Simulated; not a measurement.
# Al with one O guest: a guest moving over a lattice plane, part 3 of 4

How does the energy of Al with one O guest (9 atoms in the cell) change over two coordinates at once? A grid of runs gives the map.

DFT PBE+D3(BJ), scalar-relativistic, plane waves, PAW.

## Step 13: The run at (5/12, 2/12) of the map's two axes

Contents of input.yaml:

```yaml
crystal:
  lattice:
    - [-1.4017850509, 2.4279629295, -4.6750895444]
    - [-1.4017850509, 2.4279629295, 4.6750895444]
    - [5.6071402037, -1.0e-10, 0.0]
  atoms:
    - { symbol: Al, position: [0.7916666667, 0.5416666667, 0.3333333333] }
    - { symbol: Al, position: [0.2916666667, 0.0416666667, 0.3333333333] }
    - { symbol: Al, position: [0.7916666667, 0.5416666667, 0.8333333333] }
    - { symbol: Al, position: [0.2916666667, 0.0416666667, 0.8333333333] }
    - { symbol: Al, position: [0.2083333333, 0.4583333333, 0.1666666667] }
    - { symbol: Al, position: [0.7083333333, 0.9583333333, 0.1666666667] }
    - { symbol: Al, position: [0.2083333333, 0.4583333333, 0.6666666667] }
    - { symbol: Al, position: [0.7083333333, 0.9583333333, 0.6666666667] }
    - { symbol: O, position: [0.7499650415, 0.3332983748, 0.999930083] }
basis:
  ecutwfc: 420
kpoints:
  mp_grid: { grid: [8, 8, 8] }
hamiltonian:
  xc: pbe
  pseudopotentials: { kind: paw, paw: { folder: soft_1 } }
  dispersion: d3bj
scf:
  occupations: { method: gaussian, width: 0.15 }
output:
  forces: true
  stress: true
  eigenvalues: true
  write_density: true
  write_potential: true
  elf: true
  volumetric_format: npy
```

Command:

```
> dft run input.yaml --threads 4 --pin off --max-ram 8192MiB --backend cpu --events-out ev --progress --plain --runs-dir out
```

The log of the run, shortened:

```text
Warning: RAYON_NUM_THREADS=4 ignored (pool sized by the plan → 4); use --threads N
[...]
Pseudopotentials: kind: paw
Pseudopotential: Al, paw, valence charge 3, recommended cutoff 420 eV (normal), <dir>
Pseudopotential: O, paw, valence charge 6, recommended cutoff 420 eV (normal), <dir>
Functional definition: PBE
[...]
Crystal: 9 atoms, lattice volume = 127.293 Å³
[...]
  atom   5  Al    -0.00067815     0.68552206    -0.84587464
  atom   6  Al     0.70850258    -0.55949930    -0.75486318
  atom   7  Al    -0.06563727     0.13588357     0.14403221
  atom   8  Al    -0.54974757    -0.55038740    -0.67936747
[...]
--- Stress (GPa, compression-positive) ---
       13.390753      -2.779943      -3.424591
       -2.779955       9.272888       3.224849
       -3.424575       3.224841       7.138285
  P = ⅓ Tr σ = 9.9340 GPa (99.340 kbar)
--- Band table (eV; the first three rows and the last of 260) ---
[... band rows left out ...]
[...]
```

It took 53 s on 4 threads of Arm Neoverse N1, shared host; peak memory 0.89 GiB.

## Step 14: Point (5/12, 1/12) of the map's two axes

input.yaml, as its differences from that of step 13:

```diff
@@ -14,3 +14,3 @@
     - { symbol: Al, position: [0.7083333333, 0.9583333333, 0.6666666667] }
-    - { symbol: O, position: [0.7499650415, 0.3332983748, 0.999930083] }
+    - { symbol: O, position: [0.7082983748, 0.3749650415, 0.999930083] }
 basis:
```

Command:

```
> dft run input.yaml --threads 4 --pin off --max-ram 8192MiB --backend cpu --events-out ev --progress --plain --runs-dir out
```

The log of the run, shortened:

```text
[...]
SCF converged after 8 iterations
Free energy (F): -4867.619400 eV
[...]
E sigma→0 (E₀):  -4867.599119 eV
Entropy (-TS):   -0.040562 eV (-4.507 meV/atom)
Fermi energy:    9.048855 eV
[...]
--- Forces (eV/Å), atoms counted from 1 ---
  atom   1  Al     3.42597777     1.25372097     1.02535532
  atom   2  Al    -0.14029932     0.38704829    -0.02545431
  atom   3  Al   -11.71432989     5.46551762     3.60211134
[...]
  atom   6  Al     0.40257673    -0.23161382    -0.35636078
  atom   7  Al    -0.07077268    -0.01286633     0.44317797
  atom   8  Al    -0.36428050    -0.41032185    -0.76712450
[...]
--- Stress (GPa, compression-positive) ---
       27.485950      -6.349663      -4.318420
       -6.349665      13.416570       3.884500
       -4.318410       3.884506       9.334906
  P = ⅓ Tr σ = 16.7458 GPa (167.458 kbar)
--- Band table (eV; the first three rows and the last of 260) ---
[... band rows left out ...]
[...]
```

Wall time 53 s (4 threads of Arm Neoverse N1, shared host); peak memory 0.89 GiB.

## Step 15: Grid point (5/12, 5/12) of the map's two axes

input.yaml, as its differences from that of step 14:

```diff
@@ -14,3 +14,3 @@
     - { symbol: Al, position: [0.7083333333, 0.9583333333, 0.6666666667] }
-    - { symbol: O, position: [0.7082983748, 0.3749650415, 0.999930083] }
+    - { symbol: O, position: [0.8749650415, 0.2082983748, 0.999930083] }
 basis:
```

Command:

```
> dft run input.yaml --threads 4 --pin off --max-ram 8192MiB --backend cpu --events-out ev --progress --plain --runs-dir out
```

The log of the run, shortened:

```text
[...]
SCF converged after 8 iterations
Free energy (F): -4867.622334 eV
[...]
E sigma→0 (E₀):  -4867.602053 eV
Entropy (-TS):   -0.040562 eV (-4.507 meV/atom)
Fermi energy:    9.048851 eV
[...]
--- Forces (eV/Å), atoms counted from 1 ---
  atom   1  Al     0.53772141     0.11036265     0.76686023
  atom   2  Al     0.04634377     0.05457563    -0.44288516
  atom   3  Al    -0.40418287     0.21088121     0.70068151
[...]
  atom   6  Al     0.95973696    -0.70861063    -0.19926134
  atom   7  Al    -0.26629555     0.31491091     0.02541395
  atom   8  Al    -2.81064354    -2.34995270    -1.02949576
[...]
--- Stress (GPa, compression-positive) ---
       11.449045       2.934861       1.213964
        2.934879      29.434965      -5.663645
        1.213960      -5.663652       9.332577
  P = ⅓ Tr σ = 16.7389 GPa (167.389 kbar)
--- Band table (eV; the first three rows and the last of 260) ---
[... band rows left out ...]
[...]
```

Wall time 53 s (4 threads of Arm Neoverse N1, shared host); peak memory 0.89 GiB.

## Step 16: Energy over the grid

29 points were computed, 61 more follow by symmetry, and 54 have no value (skipped by design, atoms too close, or no result). Energies in eV, from the lowest computed point:

| place of O9 along a2 ↓, place of O9 along a1 → | 0/12 | 1/12 | 2/12 | 3/12 | 4/12 | 5/12 | 6/12 | 7/12 | 8/12 | 9/12 | 10/12 | 11/12 |
| --- | --- | --- | --- | --- | --- | --- | --- | --- | --- | --- | --- | --- |
| 11/12 | – | – | – | – | 5.5 | 1.7 | 0.7 | 1.7 | 5.5 | – | – | – |
| 10/12 | – | – | 8.9 | 4.6 | 1.8 | 0.5 | 0.2 | 0.5 | 1.8 | 4.6 | 8.9 | – |
| 9/12 | 4.6 | 4.0 | 2.7 | 1.3 | 0.4 | 0.1 | 0.0 | 0.1 | 0.4 | 1.3 | 2.7 | 4.0 |
| 8/12 | – | – | 8.9 | 4.6 | 1.8 | 0.5 | 0.2 | 0.5 | 1.8 | 4.6 | 8.9 | – |
| 7/12 | – | – | – | – | 5.5 | 1.7 | 0.7 | 1.7 | 5.5 | – | – | – |
| 6/12 | – | – | – | – | 7.9 | 2.5 | 1.2 | 2.5 | 7.9 | – | – | – |
| 5/12 | – | – | – | – | 5.5 | 1.7 | 0.7 | 1.7 | 5.5 | – | – | – |
| 4/12 | – | – | 8.9 | 4.6 | 1.8 | 0.5 | 0.2 | 0.5 | 1.8 | 4.6 | 8.9 | – |
| 3/12 | 4.6 | 4.0 | 2.7 | 1.3 | 0.4 | 0.1 | 0.0 | 0.1 | 0.4 | 1.3 | 2.7 | 4.0 |
| 2/12 | – | – | 8.9 | 4.6 | 1.8 | 0.5 | 0.2 | 0.5 | 1.8 | 4.6 | 8.9 | – |
| 1/12 | – | – | – | – | 5.5 | 1.7 | 0.7 | 1.7 | 5.5 | – | – | – |
| 0/12 | – | – | – | – | 7.9 | 2.5 | 1.2 | 2.5 | 7.9 | – | – | – |

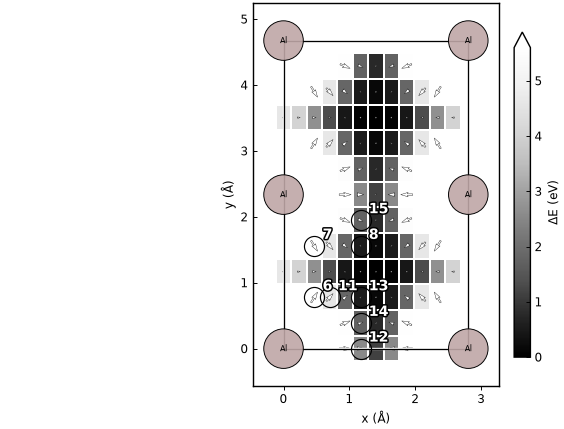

The map; numbers mark the steps of this session that print a point's run. Drawn: one coloured cell a grid point, arrows along the force (downhill), longer where it is stronger, labelled circles for the fixed atoms within 1 Å of the plane, the outline of one cell of the plane, one colour for all values above the top of the scale, blanks where no value was computed.

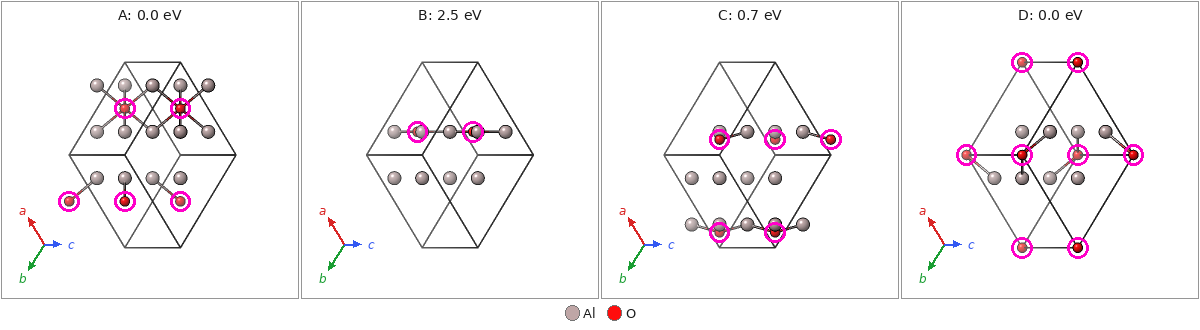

Structures on the grid, at one scale: A at (6/12, 3/12) of the map's two axes; B at (5/12, 0/12) of the map's two axes; C at (6/12, 11/12) of the map's two axes; D at (6/12, 9/12) of the map's two axes. Rings mark the moved atoms.

Geometry at the lowest point:

```xyz
9
Lattice="-1.402 2.428 -4.675 -1.402 2.428 4.675 5.607 0.000 0.000" Properties=species:S:1:pos:R:3 pbc="T T T"
Al    0.000    3.237   -1.169
Al    1.402    0.809   -1.169
Al    2.804    3.237   -1.169
Al    4.205    0.809   -1.169
Al    0.000    1.619    1.169
Al   -1.402    4.047    1.169
Al    2.804    1.619    1.169
Al    1.402    4.047    1.169
O     4.205    2.428   -2.337
```

On the same grid, pressure (GPa):

```tsv
place of O9 along a2 ↓, place of O9 along a1 →	0/12	1/12	2/12	3/12	4/12	5/12	6/12	7/12	8/12	9/12	10/12	11/12
11/12	–	–	–	–	26.5	16.7	13.9	16.7	26.5	–	–	–
10/12	–	–	34.1	22.9	14.6	9.9	8.4	9.9	14.6	22.9	34.1	–
9/12	26.3	24.3	19.5	14.1	9.5	6.7	5.7	6.7	9.5	14.1	19.5	24.3
8/12	–	–	34.1	22.9	14.6	9.9	8.4	9.9	14.6	22.9	34.1	–
7/12	–	–	–	–	26.4	16.7	13.9	16.7	26.4	–	–	–
6/12	–	–	–	–	33.4	20.4	16.8	20.4	33.4	–	–	–
5/12	–	–	–	–	26.4	16.7	13.9	16.7	26.4	–	–	–
4/12	–	–	34.1	22.9	14.6	9.9	8.4	9.9	14.6	22.9	34.1	–
3/12	26.3	24.3	19.5	14.1	9.5	6.7	5.7	6.7	9.5	14.1	19.5	24.3
2/12	–	–	34.1	22.9	14.6	9.9	8.4	9.9	14.6	22.9	34.1	–
1/12	–	–	–	–	26.5	16.7	13.9	16.7	26.5	–	–	–
0/12	–	–	–	–	33.5	20.4	16.8	20.4	33.5	–	–	–
```

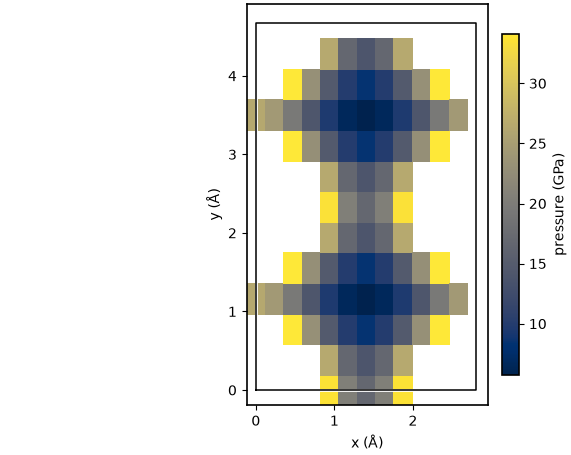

The pressure over the grid. The picture shows one coloured cell a grid point, the outline of one cell of the plane, blanks where no value was computed.

(Part 3 of 4 ends here.)
